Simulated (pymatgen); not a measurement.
# CaH₂O₂ seen with X-rays and with neutrons

Portlandite (CaH₂O₂) (space group P3̄m1, No. 164), a = 3.589 Å and c = 4.911 Å. The two patterns below are simulations from the same structure, for Cu Kα radiation (1.5418 Å) and neutrons of 1.1545 Å (without magnetic scattering). The axis Q = 4π sin θ/λ doesn’t depend on the wavelength, so lines of the same planes stand at the same place.

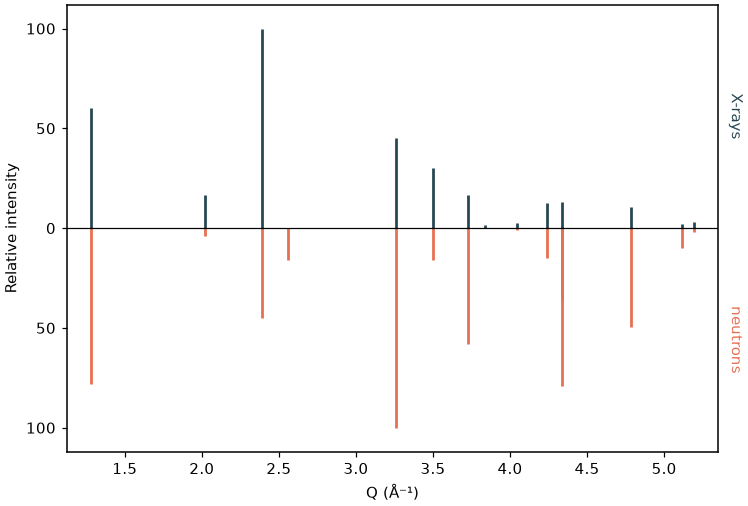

In the range that both cover, (101) (d = 2.626 Å) is the strongest line with X-rays and (102) (d = 1.927 Å) with neutrons. (013) goes from 13 % with X-rays to 79 % with neutrons. (101) goes from 100 % with X-rays to 45 % with neutrons. X-rays scatter from electrons, so Ca with 20 of them outweighs H with 1, and the atoms' scattering falls off towards high Q. Neutrons scatter from nuclei, without such a fall-off, and with scattering lengths that have nothing to do with the number of electrons: 4.7 fm for Ca, 5.8 fm for O and −3.7 fm for H. The negative sign of H means a phase opposite to that of the other nuclei. Both patterns are scaled to their strongest line in the range shown, and some weak lines are left out.

Measured cost of the runs behind these results (pymatgen, CaH2O2), all on 1 thread of Arm Neoverse V1, shared host:

| run | wall time |
| --- | --- |
| X-ray powder pattern | 1.5 s |
| neutron powder pattern | 1.5 s |
